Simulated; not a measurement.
# Run report: NbPd3, geometry relaxation (part 1 of 2)

System: NbPd3 (4 atoms in the cell).
Method: DFT PBEsol, scalar-relativistic, plane waves, PAW, no spin polarisation.

The structure derives from an entry of the Crystallography Open Database. It belongs to a series of runs on one base structure; here: relaxed at 3 GPa. Figures and captions count atoms from 1; the log counts them from 0 in places.

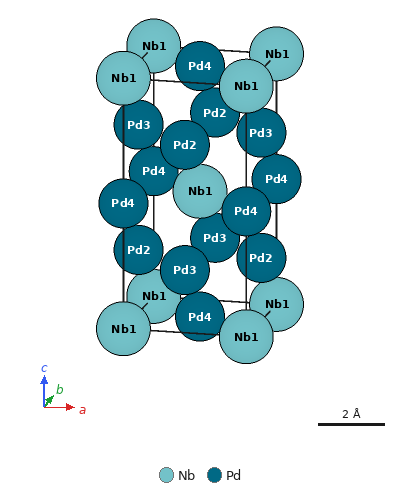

The input geometry (spheres-only view of the cell 2 times as large as that of the calculation, set on its symmetry axes, seen slightly off an axis; atoms are numbered from 1 in the order of the input). An atom can appear more than once, as a periodic image.

## The input
```yaml
crystal:
  lattice:
    - [-1.9397892503, 1.9397892503, 3.9820703964]
    - [1.9397892503, -1.9397892503, 3.9820703964]
    - [1.9397892503, 1.9397892503, -3.9820703964]
  atoms:
    - { symbol: Nb, position: [0.0, 0.0, 0.0] }
    - { symbol: Pd, position: [0.75, 0.25, 0.5] }
    - { symbol: Pd, position: [0.25, 0.75, 0.5] }
    - { symbol: Pd, position: [0.5, 0.5, 0.0] }
basis:
  ecutwfc: 420
kpoints:
  mp_grid: { grid: [16, 16, 16] }
hamiltonian:
  xc: pbesol
scf:
  occupations: { method: fermi_dirac, width: 0.15 }
output:
  forces: true
  stress: true
  eigenvalues: true
relax:
  adjacent_minimum: "off"
  f_tol: 0.001
  max_steps: 60
  cell: { stress_tol: 0.02, p_target: 3.0 }
```

Command:
```bash
dft run input.yaml --threads 1 --pin off --max-ram 3072MiB --backend cpu --events-out ev --progress --plain --runs-dir out
```

## The program's output
```
band count auto-derived: 42 (N_el = 67.0; filled up to band 34; 41 by the electrons, moments and atoms)
Engine: dft, aarch64-unknown-linux-gnu
Pseudopotentials: kind: paw
Pseudopotential: Nb, paw, valence charge 13, recommended cutoff 420 eV (normal), Nb.paw
Pseudopotential: Pd, paw, valence charge 18, recommended cutoff 420 eV (normal), Pd.paw
Functional definition: PBEsol
  exchange = pbesol_x
  correlation = pbesol_c
Crystal: 4 atoms, lattice volume = 59.935 Å³
Basis set: ecut = 420 eV, 1177 PW (Γ), exchange–correlation on 72×72×72 points (8 copies of the dense FFT grid, shifted against one another)
Bands: 42, of which v1, the nominal top of the filled ones, is band 34 counted from 1 (33 counted from 0)
Symmetry: 16 space group operations
Space group: I4/mmm (ITA 139), of the structure as read, at distance tolerance 3.9e-5 Å
k-points: 349 of 4096
Non-local potential: Nb, projectors of the file, l = 0: 3, l = 1: 2, l = 2: 2, l = 3: 1
Non-local potential: Pd, projectors of the file, l = 0: 2, l = 1: 2, l = 2: 2, l = 3: 1
PAW form: soft (Blöchl's): semilocal exchange-correlation on the pseudo side does not see the compensation charge
PAW frozen core: Nb, regenerated for the run's functional, and the local potential with it (the file was generated under x = pbe(κ = 0.804, μ = 0.2195149727645171), c = pbe(β = 0.06672455060314922))
PAW frozen core: Pd, regenerated for the run's functional, and the local potential with it (the file was generated under x = pbe(κ = 0.804, μ = 0.2195149727645171), c = pbe(β = 0.06672455060314922))
PAW one-centre angular grid: Nb, 590 points (default); XC on 64 Gauss nodes
PAW one-centre angular grid: Pd, 590 points (default); XC on 64 Gauss nodes
Initial density: superposition of atomic densities (neutral atoms: chi_scale 0, normalization atom), corrected by the library's trained network
Initial wavefunctions: pseudopotential atomic-orbital guess
Functional: x = pbesol(κ = 0.804, μ = 0.12345679012345678), c = pbesol(β = 0.046)
SCF iter   1: F=—  HF=-25217.362953 eV  |F-HF|=—  |Δ(HF+E_count)|=         —  Δρ=1.19e-2  dr2=9.30e-2  ethr=1.77e-3  ⟨swp⟩=5.4  Hψ=55435  notcnv=0  defer=4
preconditioner: auto → Kerker (q_TF=auto, 2.779 Å⁻¹)  [metal: Δε(μ)=0.005 eV  Ē_g=7.535 eV  σ=0.150 eV  W_gap=0.01  n_scr=14 (ndim 8)  ℏωp=28.4 eV  f_vac=0.000  D(μ)=2.01/eV (n_scr^D=14)]
SCF iter   2: F=—  HF=-25217.348987 eV  |F-HF|=—  |Δ(HF+E_count)|=   1.40e-2  Δρ=4.65e-3  dr2=1.39e-2  ethr=1.39e-4  ⟨swp⟩=1.0  Hψ=17452  notcnv=0  defer=4
SCF iter   3: F=—  HF=-25217.346452 eV  |F-HF|=—  |Δ(HF+E_count)|=   2.54e-3  Δρ=9.92e-4  dr2=5.17e-4  ethr=2.08e-5  ⟨swp⟩=2.1  Hψ=18172  notcnv=0  defer=4
SCF iter   4: F=—  HF=-25217.346369 eV  |F-HF|=—  |Δ(HF+E_count)|=   8.29e-5  Δρ=1.87e-4  dr2=1.41e-5  ethr=7.72e-7  ⟨swp⟩=2.2  Hψ=18064  notcnv=0  defer=4
SCF iter   5: F=—  HF=-25217.346369 eV  |F-HF|=—  |Δ(HF+E_count)|=   2.88e-7  Δρ=4.09e-5  dr2=9.59e-7  ethr=2.10e-8  ⟨swp⟩=2.4  Hψ=23246  notcnv=0  defer=4
SCF iter   6: F=-25217.346369 eV  HF=-25217.346369 eV  |F-HF|=2.13e-8  |Δ(HF+E_count)|=   1.58e-7  Δρ=6.82e-6  dr2=3.51e-8  ethr=1.49e-10  ⟨swp⟩=5.2  Hψ=53752  notcnv=0
SCF 1 converged in 6 iterations: F = -25217.346369 eV  dr2 = 3.51e-8
  greatest PAW one-centre occupation: 0.999 electrons in one spin orbital (limit 2), on the Pd atom at site 3 (counted from 0), in its partial waves of l = 0
relax step   1: F+E_penalty+E_count = -25217.34636929 eV  Δ(F+E_penalty+E_count) = +0.000e0 eV  max|allowed force component| = 1.388e-17 eV/Å  Δτ_max = 0.0000 Å  P = -0.004 GPa  Ω = 59.935 Å³  (6 SCF iters, dr2 threshold 1.00e-7 eV, accepted)
Crystal: 4 atoms, lattice volume = 58.092 Å³
Basis set: ecut = 420 eV, 1113 PW (Γ), exchange–correlation on 72×72×72 points (8 copies of the dense FFT grid, shifted against one another)
Initial density: handed on by an earlier stage of this run
Initial wavefunctions: those handed on with the density
iter 1 solved again at ethr=1.45e-4 eV; its pass at ethr=3.10e-3 eV (dr2=9.71e-2 eV) is discarded
SCF iter   1: F=—  HF=-25217.316131 eV  |F-HF|=—  |Δ(HF+E_count)|=         —  Δρ=8.75e-3  dr2=9.05e-2  ethr=1.45e-4  ⟨swp⟩=1.0  Hψ=61073  notcnv=0
preconditioner: auto → Kerker (q_TF=auto, 2.794 Å⁻¹)  [metal: Δε(μ)=0.002 eV  Ē_g=7.786 eV  σ=0.150 eV  W_gap=0.00  n_scr=14 (ndim 8)  ℏωp=28.8 eV  f_vac=0.000  D(μ)=1.99/eV (n_scr^D=14)]
SCF iter   2: F=—  HF=-25217.308068 eV  |F-HF|=—  |Δ(HF+E_count)|=   8.06e-3  Δρ=4.54e-3  dr2=2.64e-2  ethr=1.35e-4  ⟨swp⟩=1.0  Hψ=14658  notcnv=0
SCF iter   3: F=—  HF=-25217.304549 eV  |F-HF|=—  |Δ(HF+E_count)|=   3.52e-3  Δρ=7.30e-4  dr2=7.25e-4  ethr=3.95e-5  ⟨swp⟩=1.0  Hψ=14669  notcnv=0
SCF iter   4: F=—  HF=-25217.304456 eV  |F-HF|=—  |Δ(HF+E_count)|=   9.38e-5  Δρ=1.57e-4  dr2=1.15e-5  ethr=1.08e-6  ⟨swp⟩=1.7  Hψ=15003  notcnv=0
SCF iter   5: F=—  HF=-25217.304458 eV  |F-HF|=—  |Δ(HF+E_count)|=   2.35e-6  Δρ=3.13e-5  dr2=6.98e-7  ethr=1.71e-8  ⟨swp⟩=2.0  Hψ=25661  notcnv=0
SCF iter   6: F=-25217.304458 eV  HF=-25217.304458 eV  |F-HF|=1.33e-8  |Δ(HF+E_count)|=   1.01e-7  Δρ=5.72e-6  dr2=2.33e-8  ethr=5.97e-10  ⟨swp⟩=5.1  Hψ=52040  notcnv=0
SCF 2 converged in 6 iterations: F = -25217.304458 eV  dr2 = 2.33e-8
relax step   2: F+E_penalty+E_count = -25217.30445787 eV  Δ(F+E_penalty+E_count) = +4.191e-2 eV  max|allowed force component| = 4.857e-17 eV/Å  Δτ_max = 0.0000 Å  P = +7.613 GPa  Ω = 58.092 Å³  energy of the carried Pulay correction = +5.191e-4 eV  (6 SCF iters, dr2 threshold 4.00e-7 eV, rejected (line search))
Crystal: 4 atoms, lattice volume = 59.195 Å³
Basis set: ecut = 420 eV, 1153 PW (Γ), exchange–correlation on 72×72×72 points (8 copies of the dense FFT grid, shifted against one another)
iter 1 solved again at ethr=4.76e-5 eV; its pass at ethr=3.10e-3 eV (dr2=3.19e-2 eV) is discarded
SCF iter   1: F=—  HF=-25217.344392 eV  |F-HF|=—  |Δ(HF+E_count)|=         —  Δρ=5.23e-3  dr2=3.34e-2  ethr=4.76e-5  ⟨swp⟩=1.0  Hψ=58779  notcnv=0
preconditioner: auto → Kerker (q_TF=auto, 2.785 Å⁻¹)  [metal: Δε(μ)=0.010 eV  Ē_g=7.706 eV  σ=0.150 eV  W_gap=0.02  n_scr=14 (ndim 8)  ℏωp=28.6 eV  f_vac=0.000  D(μ)=1.86/eV (n_scr^D=14)]
SCF iter   2: F=—  HF=-25217.341331 eV  |F-HF|=—  |Δ(HF+E_count)|=   3.06e-3  Δρ=2.71e-3  dr2=9.76e-3  ethr=4.76e-5  ⟨swp⟩=1.0  Hψ=14658  notcnv=0
SCF iter   3: F=—  HF=-25217.340016 eV  |F-HF|=—  |Δ(HF+E_count)|=   1.31e-3  Δρ=3.92e-4  dr2=2.02e-4  ethr=1.46e-5  ⟨swp⟩=1.0  Hψ=14672  notcnv=0
SCF iter   4: F=—  HF=-25217.339994 eV  |F-HF|=—  |Δ(HF+E_count)|=   2.25e-5  Δρ=9.51e-5  dr2=4.11e-6  ethr=3.02e-7  ⟨swp⟩=1.8  Hψ=15317  notcnv=0
SCF iter   5: F=—  HF=-25217.339992 eV  |F-HF|=—  |Δ(HF+E_count)|=   1.87e-6  Δρ=2.01e-5  dr2=3.84e-7  ethr=6.14e-9  ⟨swp⟩=2.0  Hψ=25541  notcnv=0
SCF iter   6: F=—  HF=-25217.339992 eV  |F-HF|=—  |Δ(HF+E_count)|=   5.51e-8  Δρ=4.10e-6  dr2=1.22e-8  ethr=5.73e-10  ⟨swp⟩=1.7  Hψ=15245  notcnv=0
SCF iter   7: F=—  HF=-25217.339992 eV  |F-HF|=—  |Δ(HF+E_count)|=   3.17e-9  Δρ=1.49e-6  dr2=1.84e-9  ethr=1.82e-11  ⟨swp⟩=2.1  Hψ=20697  notcnv=0
SCF iter   8: F=—  HF=-25217.339992 eV  |F-HF|=—  |Δ(HF+E_count)|=  3.20e-10  Δρ=4.24e-7  dr2=1.08e-10  ethr=2.74e-12  ⟨swp⟩=2.7  Hψ=23460  notcnv=0
SCF iter   9: F=-25217.339992 eV  HF=-25217.339992 eV  |F-HF|=7.28e-12  |Δ(HF+E_count)|=  3.64e-11  Δρ=8.82e-8  dr2=5.12e-12  ethr=1.00e-12  ⟨swp⟩=4.0  Hψ=60787  notcnv=0
SCF 3 converged in 9 iterations: F = -25217.339992 eV  dr2 = 5.12e-12
relax step   3: F+E_penalty+E_count = -25217.33999208 eV  Δ(F+E_penalty+E_count) = +6.377e-3 eV  max|allowed force component| = 1.041e-17 eV/Å  Δτ_max = 0.0000 Å  P = +2.890 GPa  Ω = 59.195 Å³  energy of the carried Pulay correction = +2.065e-4 eV  (9 SCF iters, accepted)
Crystal: 4 atoms, lattice volume = 59.167 Å³
iter 1 solved again at ethr=2.72e-8 eV; its pass at ethr=3.10e-3 eV (dr2=1.82e-5 eV) is discarded
SCF iter   1: F=—  HF=-25217.339504 eV  |F-HF|=—  |Δ(HF+E_count)|=         —  Δρ=1.26e-4  dr2=1.92e-5  ethr=2.72e-8  ⟨swp⟩=2.0  Hψ=57875  notcnv=0
preconditioner: auto → Kerker (q_TF=auto, 2.785 Å⁻¹)  [metal: Δε(μ)=0.002 eV  Ē_g=7.677 eV  σ=0.150 eV  W_gap=0.00  n_scr=14 (ndim 8)  ℏωp=28.6 eV  f_vac=0.000  D(μ)=1.92/eV (n_scr^D=14)]
SCF iter   2: F=—  HF=-25217.339502 eV  |F-HF|=—  |Δ(HF+E_count)|=   2.06e-6  Δρ=6.44e-5  dr2=5.47e-6  ethr=2.72e-8  ⟨swp⟩=1.0  Hψ=14658  notcnv=0
SCF iter   3: F=—  HF=-25217.339501 eV  |F-HF|=—  |Δ(HF+E_count)|=   7.48e-7  Δρ=1.13e-5  dr2=1.74e-7  ethr=8.17e-9  ⟨swp⟩=1.0  Hψ=14668  notcnv=0
iter 4 did not close the SCF: its close was put off for the readings that it lacked (scf_convergence_deferred on its scf_iter line)
SCF iter   4: F=-25217.339501 eV  HF=-25217.339501 eV  |F-HF|=1.53e-9  |Δ(HF+E_count)|=   2.57e-8  Δρ=2.67e-6  dr2=3.51e-9  ethr=2.60e-10  ⟨swp⟩=1.3  Hψ=14790  notcnv=0
iter 5 did not close the SCF: its close was put off for the readings that it lacked (scf_convergence_deferred on its scf_iter line)
SCF iter   5: F=-25217.339501 eV  HF=-25217.339501 eV  |F-HF|=1.09e-10  |Δ(HF+E_count)|=  6.98e-10  Δρ=6.10e-7  dr2=2.25e-10  ethr=5.23e-12  ⟨swp⟩=2.0  Hψ=21087  notcnv=0
SCF iter   6: F=-25217.339501 eV  HF=-25217.339501 eV  |F-HF|=7.28e-12  |Δ(HF+E_count)|=  4.00e-11  Δρ=1.09e-7  dr2=7.71e-12  ethr=1.00e-12  ⟨swp⟩=1.1  Hψ=30798  notcnv=0
SCF 4 converged in 6 iterations: F = -25217.339501 eV  dr2 = 7.71e-12
relax step   4: F+E_penalty+E_count = -25217.33950115 eV  Δ(F+E_penalty+E_count) = +4.909e-4 eV  max|allowed force component| = 2.602e-17 eV/Å  Δτ_max = 0.0000 Å  P = +3.000 GPa  Ω = 59.167 Å³  energy of the carried Pulay correction = +2.141e-4 eV  (6 SCF iters, dr2 threshold 3.42e-8 eV, accepted)
Initial wavefunctions: pseudopotential atomic-orbital guess (no wavefunctions were taken with the density)
iter 1 solved again at ethr=5.65e-9 eV; its pass at ethr=3.10e-3 eV (dr2=3.78e-6 eV) is discarded
SCF iter   1: F=—  HF=-25217.339280 eV  |F-HF|=—  |Δ(HF+E_count)|=         —  Δρ=2.15e-5  dr2=4.50e-8  ethr=5.65e-9  ⟨swp⟩=3.5  Hψ=96959  notcnv=0
preconditioner: auto → Kerker (q_TF=auto, 2.785 Å⁻¹)  [metal: Δε(μ)=0.002 eV  Ē_g=7.678 eV  σ=0.150 eV  W_gap=0.00  n_scr=14 (ndim 8)  ℏωp=28.6 eV  f_vac=0.000  D(μ)=1.92/eV (n_scr^D=14)]
SCF iter   2: F=—  HF=-25217.339280 eV  |F-HF|=—  |Δ(HF+E_count)|=   4.35e-7  Δρ=1.12e-5  dr2=1.27e-8  ethr=6.72e-11  ⟨swp⟩=2.2  Hψ=24944  notcnv=0
SCF iter   3: F=—  HF=-25217.339280 eV  |F-HF|=—  |Δ(HF+E_count)|=   2.28e-9  Δρ=1.66e-6  dr2=3.71e-10  ethr=1.89e-11  ⟨swp⟩=2.0  Hψ=26355  notcnv=0
iter 4 did not close the SCF: its close was put off for the readings that it lacked (scf_convergence_deferred on its scf_iter line)
SCF iter   4: F=-25217.339280 eV  HF=-25217.339280 eV  |F-HF|=3.64e-12  |Δ(HF+E_count)|=  1.31e-10  Δρ=1.49e-7  dr2=4.91e-12  ethr=1.00e-12  ⟨swp⟩=1.0  Hψ=14659  notcnv=0
iter 5 did not close the SCF: its close was put off for the readings that it lacked (scf_convergence_deferred on its scf_iter line)
SCF iter   5: F=-25217.339280 eV  HF=-25217.339280 eV  |F-HF|=3.64e-12  |Δ(HF+E_count)|=  3.64e-12  Δρ=2.63e-8  dr2=3.74e-13  ethr=1.00e-12  ⟨swp⟩=1.0  Hψ=14658  notcnv=0
iter 6 did not close the SCF: its close was put off for the readings that it lacked (scf_convergence_deferred on its scf_iter line)
SCF iter   6: F=-25217.339280 eV  HF=-25217.339280 eV  |F-HF|=1.46e-11  |Δ(HF+E_count)|=  1.09e-11  Δρ=7.85e-9  dr2=3.47e-14  ethr=1.00e-12  ⟨swp⟩=1.0  Hψ=14658  notcnv=0
iter 7 did not close the SCF: its close was put off for the readings that it lacked (scf_convergence_deferred on its scf_iter line)
SCF iter   7: F=-25217.339280 eV  HF=-25217.339280 eV  |F-HF|=7.28e-12  |Δ(HF+E_count)|=  7.28e-12  Δρ=2.03e-9  dr2=2.69e-15  ethr=1.00e-12  ⟨swp⟩=1.0  Hψ=14658  notcnv=0
SCF iter   8: F=-25217.339280 eV  HF=-25217.339280 eV  |F-HF|=0.00e0  |Δ(HF+E_count)|=    0.00e0  Δρ=4.12e-10  dr2=1.47e-16  ethr=1.00e-12  ⟨swp⟩=2.0  Hψ=32817  notcnv=0
SCF 5 converged in 8 iterations: F = -25217.339280 eV  dr2 = 1.47e-16
relax step   5: F+E_penalty+E_count = -25217.33927987 eV  Δ(F+E_penalty+E_count) = +2.213e-4 eV  max|allowed force component| = 2.429e-17 eV/Å  Δτ_max = 0.0000 Å  P = +3.004 GPa  Ω = 59.167 Å³  stress off target by 6.87e-3 GPa  SCF on the basis re-selected at this cell (its energy is not comparable with the rows above)  (8 SCF iters)
```

A run of the PBEsol cell relaxation behind this (4 atoms in its input) took 4.1 min on one thread of Arm Neoverse V1, with a peak memory of 0.84 GiB. The host was shared with other jobs. The program was a development build.
